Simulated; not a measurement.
# ZnS: crystal structure

ZnS (space group P3m1, No. 156), with a = 3.810 Å and c = 74.684 Å. The picture shows the structure after relaxing cell and atoms with r²SCAN.

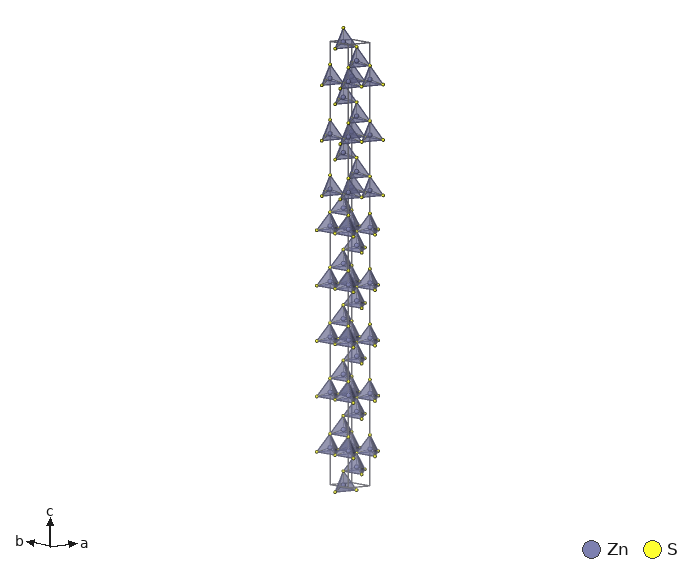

The Zn atoms sit inside the shaded polyhedra. Thin lines mark the conventional cell. Atoms beyond the cell are drawn where they complete the neighbours of those inside.

Each Zn has four S neighbours, 2.33–2.34 Å away, at the corners of a regular tetrahedron. The ZnS₄ tetrahedra share corners with one another. Each S is bound to four Zn. Taken together, the bonds run through the whole crystal in three dimensions.

The conventional cell holds 24 formula units in 938.7 Å³, which makes a density of 4.14 g/cm³. This is not the usual form of ZnS, which has the space group F4̄3m.

Cost of the run (cell relaxation, r2SCAN, ZnS, 48 atoms, k-mesh 8×8×1, cutoff 500 eV): 9.4 min of wall time on 4 threads of Arm Neoverse V1, shared host.
